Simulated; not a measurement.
# CH₅Cl₃GaN: one molecule under many settings, part 2 of 2

Gaussian basis; the settings change from run to run. Earlier steps stand in the parts before.

### 7 SPW92/def2-mTZVP

in.yaml reads:

```yaml
crystal:
  periodic: [false, false, false]
  atoms:
    - {symbol: C, position_ang: [-0.029000, -1.118290, 0.923089]}
    - {symbol: N, position_ang: [0.664224, -0.294790, -0.083562]}
    - {symbol: Ga, position_ang: [-0.436562, 1.276178, -0.823602]}
    - {symbol: Cl, position_ang: [-2.123673, 0.247911, -1.690481]}
    - {symbol: Cl, position_ang: [0.992769, 2.114599, -2.205874]}
    - {symbol: Cl, position_ang: [-0.820987, 2.412666, 0.969690]}
    - {symbol: H, position_ang: [0.604471, -1.932868, 1.276633]}
    - {symbol: H, position_ang: [-0.935182, -1.524041, 0.475882]}
    - {symbol: H, position_ang: [-0.310048, -0.480662, 1.759899]}
    - {symbol: H, position_ang: [1.517593, 0.101614, 0.300807]}
    - {symbol: H, position_ang: [0.941895, -0.859319, -0.881880]}
basis:
  gaussian: {orbitals: def2-mTZVP}
hamiltonian: {xc: {name: SPW92}}
output: {forces: true}
```

Command:

```sh
dft run in.yaml --threads 4 --pin off --events-out ev --progress --plain --max-ram 11315MiB
```

Log, shortened:

```text
Functional definition: SPW92
  name "SPW92"
  cite "Dirac, Proc. Camb. Phil. Soc. 26, 376 (1930) doi:10.1017/S0305004100016108"
  cite "Slater, Phys. Rev. 81, 385 (1951) doi:10.1103/PhysRev.81.385"
  cite "Perdew & Wang, Phys. Rev. B 45, 13244 (1992) doi:10.1103/PhysRevB.45.13244"
[...]
1604 factors; their error is unknown
[...]
mean field -92335.34179053 eV, -3393.2612236592 hartree, gradient 2.1e-5 eV, S^2 0.000000; 0 other end points of the search recorded, 0 dependent functions left out
[...]
reference -92335.34183285 eV, -3393.2612252145 hartree; 50, 50 occupied and 105, 105 virtual orbitals, 1604 factors
Total energy: -92335.34183285 eV, -3393.2612252145 hartree
Atom 0 at    -0.029000    -1.118290     0.923089 Å, force     0.278971     0.308712    -0.386678 eV/Å
Atom 1 at     0.664224    -0.294790    -0.083562 Å, force    -0.799092     0.139626     0.275759 eV/Å
Atom 2 at    -0.436562     1.276178    -0.823602 Å, force     0.090475    -0.143616     0.072619 eV/Å
Atom 3 at    -2.123673     0.247911    -1.690481 Å, force     0.111469     0.020479     0.074667 eV/Å
Atom 4 at     0.992769     2.114599    -2.205874 Å, force    -0.065681    -0.067414     0.087083 eV/Å
Atom 5 at    -0.820987     2.412666     0.969690 Å, force     0.036230    -0.104375    -0.078822 eV/Å
Atom 6 at     0.604471    -1.932868     1.276633 Å, force     0.175999    -0.252401     0.119441 eV/Å
Atom 7 at    -0.935182    -1.524041     0.475882 Å, force    -0.315630    -0.106254    -0.139754 eV/Å
Atom 8 at    -0.310048    -0.480662     1.759899 Å, force    -0.120545     0.219006     0.260535 eV/Å
Atom 9 at     1.517593     0.101614     0.300807 Å, force     0.474491     0.277868     0.208032 eV/Å
Atom 10 at     0.941895    -0.859319    -0.881880 Å, force     0.133313    -0.291630    -0.492882 eV/Å
Dipole moment:     0.681145    -1.065566     0.533740 e Å
```

It took 1.5 s on 4 threads of Arm Neoverse V2, shared host.

Largest force 0.857 eV/Å, dipole 6.59 D.

### 8 SPW92/x2c-TZVPPall

Changes to in.yaml since step 7:

```diff
@@ -15,4 +15,3 @@
 basis:
-  gaussian: {orbitals: def2-mTZVP}
+  gaussian: {orbitals: x2c-TZVPPall}
 hamiltonian: {xc: {name: SPW92}}
-output: {forces: true}
```

Same command.

Log:

```text
Functional definition: SPW92
  name "SPW92"
  cite "Dirac, Proc. Camb. Phil. Soc. 26, 376 (1930) doi:10.1017/S0305004100016108"
  cite "Slater, Phys. Rev. 81, 385 (1951) doi:10.1103/PhysRev.81.385"
  cite "Perdew & Wang, Phys. Rev. B 45, 13244 (1992) doi:10.1103/PhysRevB.45.13244"
  exchange = slater_x
  correlation = pw_c
1883 factors; their error is unknown
mean field evaluation 1: about -92954.6199 eV, gradient 8.1e1 eV
mean field evaluation 2: about -92930.2185 eV, gradient 1.4e2 eV
mean field evaluation 4: about -92965.9193 eV, gradient 9.6e0 eV
mean field evaluation 8: about -92966.0849 eV, gradient 3.2e-1 eV
mean field evaluation 16: about -92966.0520 eV, gradient 1.6e-4 eV
mean field -92966.05201936 eV, -3416.4393970583 hartree, gradient 6.2e-5 eV, S^2 0.000000; 0 other end points of the search recorded, 0 dependent functions left out
reference -92966.05206011 eV, -3416.4393985556 hartree; 50, 50 occupied and 256, 256 virtual orbitals, 1883 factors
Total energy: -92966.05206011 eV, -3416.4393985556 hartree
Relativity: scalar
```

Wall time 2.6 s (4 threads of Arm Neoverse V2, shared host); peak memory 0.57 GiB.

### 9 wB97M-V/cc-pVTZ-DK

Set apart from the defaults: density fitting with def2-universal-jkfit.

Changes to in.yaml since step 8:

```diff
@@ -15,3 +15,4 @@
 basis:
-  gaussian: {orbitals: x2c-TZVPPall}
-hamiltonian: {xc: {name: SPW92}}
+  gaussian: {orbitals: cc-pVTZ-DK, fitting: {mean_field: def2-universal-jkfit}}
+hamiltonian: {xc: {name: wB97M-V}}
+output: {forces: true}
```

Launched as before.

Log, shortened:

```text
Functional definition: wB97M-V
  name "wB97M-V"
  cite "Mardirossian & Head-Gordon, J. Chem. Phys. 144, 214110 (2016) doi:10.1063/1.4952647"
  cite "Becke, J. Chem. Phys. 107, 8554 (1997) doi:10.1063/1.475007"
  cite "Vydrov & Van Voorhis, J. Chem. Phys. 133, 244103 (2010) doi:10.1063/1.3521275"
  # Of w^i u^j: cxij and so on, Table III.
[...]
  gx(w, u) = 1 - cx + cx01*u + cx10*w
  gss(w, u) = css00 + css04*u^4 + css10*w + css20*w^2 + css43*w^4*u^3
  gos(w, u) = cos00 + cos10*w + (cos20 + cos21*u)*w^2 + (cos60 + cos61*u)*w^6
[...]
      + integral(e_c_pw_mod_opposite_spin*gos(b97_w_opposite, b97_u_opposite)) + vv10(b, c)
892 factors; integrals over basis functions are off by at most 9.2e-1 eV
892 factors; integrals over basis functions are off by at most 7.7e-7 eV
[...]
Atom 1 at     0.664224    -0.294790    -0.083562 Å, force     0.120085     0.158091    -0.186879 eV/Å
Atom 2 at    -0.436562     1.276178    -0.823602 Å, force     0.007170    -0.013928     0.007867 eV/Å
Atom 3 at    -2.123673     0.247911    -1.690481 Å, force     0.038039     0.015937     0.022997 eV/Å
Atom 4 at     0.992769     2.114599    -2.205874 Å, force    -0.029429    -0.020073     0.030799 eV/Å
Atom 5 at    -0.820987     2.412666     0.969690 Å, force     0.009817    -0.030841    -0.034374 eV/Å
Atom 6 at     0.604471    -1.932868     1.276633 Å, force    -0.064990     0.080872    -0.034057 eV/Å
Atom 7 at    -0.935182    -1.524041     0.475882 Å, force     0.081812     0.036081     0.038596 eV/Å
Atom 8 at    -0.310048    -0.480662     1.759899 Å, force     0.026538    -0.056085    -0.074938 eV/Å
Atom 9 at     1.517593     0.101614     0.300807 Å, force    -0.022177    -0.014325    -0.016862 eV/Å
Atom 10 at     0.941895    -0.859319    -0.881880 Å, force    -0.002137     0.019225     0.024531 eV/Å
Dipole moment:     0.650579    -1.042218     0.529653 e Å
```

It took 19 s on 4 threads of Arm Neoverse V2, shared host; peak memory 1.4 GiB.

Largest force 0.327 eV/Å, dipole 6.43 D.

### 10 BLYP/cc-pVDZ

Set apart from the defaults: density fitting with cc-pVTZ-jkfit, finite nuclei, D3(BJ) dispersion.

Changes to in.yaml since step 9:

```diff
@@ -15,4 +15,4 @@
 basis:
-  gaussian: {orbitals: cc-pVTZ-DK, fitting: {mean_field: def2-universal-jkfit}}
-hamiltonian: {xc: {name: wB97M-V}}
+  gaussian: {orbitals: cc-pVDZ, fitting: {mean_field: cc-pVTZ-jkfit}, nuclear_model: gaussian}
+hamiltonian: {xc: {name: BLYP}, dispersion: d3bj}
 output: {forces: true}
```

Launched as before.

Log, shortened:

```text
Functional definition: BLYP
  name "BLYP"
  cite "Becke, Phys. Rev. A 38, 3098 (1988) doi:10.1103/PhysRevA.38.3098"
  cite "Lee, Yang & Parr, Phys. Rev. B 37, 785 (1988) doi:10.1103/PhysRevB.37.785"
[...]
878 factors; integrals over basis functions are off by at most 5.8e-2 eV
[...]
mean field -92559.26234262 eV, -3401.4901521701 hartree, gradient 4.0e-5 eV, S^2 0.000000; 0 other end points of the search recorded, 0 dependent functions left out
[...]
reference -92559.26272216 eV, -3401.4901661179 hartree; 50, 50 occupied and 84, 84 virtual orbitals, 878 factors
Total energy: -92560.01361943 eV, -3401.5177610834 hartree
Atom 0 at    -0.029000    -1.118290     0.923089 Å, force    -0.026742    -0.158897     0.142085 eV/Å
Atom 1 at     0.664224    -0.294790    -0.083562 Å, force    -0.244285     0.124386     0.017820 eV/Å
Atom 2 at    -0.436562     1.276178    -0.823602 Å, force    -0.050901     0.121141    -0.073546 eV/Å
Atom 3 at    -2.123673     0.247911    -1.690481 Å, force    -0.603964    -0.383200    -0.305732 eV/Å
Atom 4 at     0.992769     2.114599    -2.205874 Å, force     0.519192     0.297295    -0.496162 eV/Å
Atom 5 at    -0.820987     2.412666     0.969690 Å, force    -0.133778     0.398174     0.654577 eV/Å
Atom 6 at     0.604471    -1.932868     1.276633 Å, force     0.309381    -0.426951     0.196362 eV/Å
Atom 7 at    -0.935182    -1.524041     0.475882 Å, force    -0.456797    -0.192637    -0.221011 eV/Å
Atom 8 at    -0.310048    -0.480662     1.759899 Å, force    -0.148804     0.321311     0.411412 eV/Å
Atom 9 at     1.517593     0.101614     0.300807 Å, force     0.600019     0.252898     0.210249 eV/Å
Atom 10 at     0.941895    -0.859319    -0.881880 Å, force     0.236679    -0.353521    -0.536053 eV/Å
Dipole moment:     0.665089    -1.047577     0.526946 e Å
```

Wall time 1.6 s (4 threads of Arm Neoverse V2, shared host).

Largest force 0.778 eV/Å, dipole 6.48 D.

### 11 All runs side by side

| level | charge | multiplicity | geometry | functions | energy (eV) | time |
| --- | --- | --- | --- | --- | --- | --- |
| wB97/x2c-TZVPPall | 0 | 3 | shaken | 306 | -93195.148 | 81 s |
| LC-wPBE/cc-pVDZ | 0 | 1 | relaxed | 134 | -92541.323 | 2.8 s |
| wB97M-V/def2-mTZVPP | 0 | 1 | relaxed | 185 | -92556.405 | 11 s |
| wB97X-V/ANO-RCC-VTZP | 0 | 1 | relaxed | 275 | -93187.432 | 27 s |
| SPW92/def2-TZVPD | 0 | 1 | relaxed, point charge | 311 | -92335.816 | 3.9 s |
| SPW92/def2-mTZVP | 0 | 1 | relaxed | 155 | -92335.342 | 1.5 s |
| SPW92/x2c-TZVPPall | 0 | 1 | relaxed | 306 | -92966.052 | 2.6 s |
| wB97M-V/cc-pVTZ-DK | 0 | 1 | relaxed | 275 | -93189.536 | 19 s |
| BLYP/cc-pVDZ | 0 | 1 | relaxed | 134 | -92560.014 | 1.6 s |

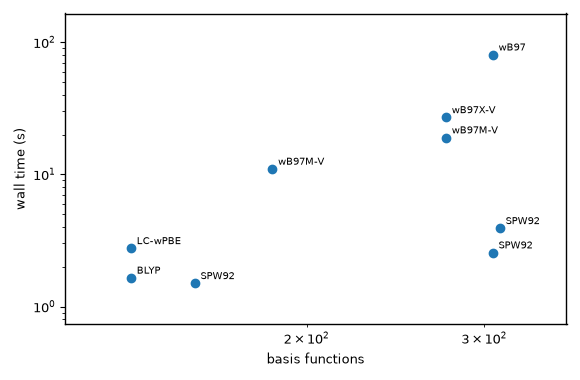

Wall time against the number of basis functions (shared host).

### 12 Summary of results

What follows sums up all 2 parts.

| quantity | value |
| --- | --- |
| runs | 9 |
| quickest | SPW92/def2-mTZVP, 1.5 s |
| slowest | wB97/x2c-TZVPPall, 81 s |
| spread of total energies, same state and geometry | 854.2 eV |
| dipole, same state and geometry | 6.43 to 6.80 D |

wB97/x2c-TZVPPall took 54 times as long as SPW92/def2-mTZVP. The jobs differ in tasks and options as well as level. Total energies at one charge and spin differ by 854 eV between levels, so only differences within one level mean anything. Some of these runs are scalar-relativistic and others not, which shifts the totals of all-electron atoms past neon by several eV an atom and more; core potentials, where a basis has them, take the core out of the total altogether. At the PBE0-D4/def2-TZVP geometry and in the same state, the sound runs without point charges leave forces up to 0.86 eV/Å (SPW92/def2-mTZVP). At that geometry and state the dipole changes by 6 % between the lowest and highest value.
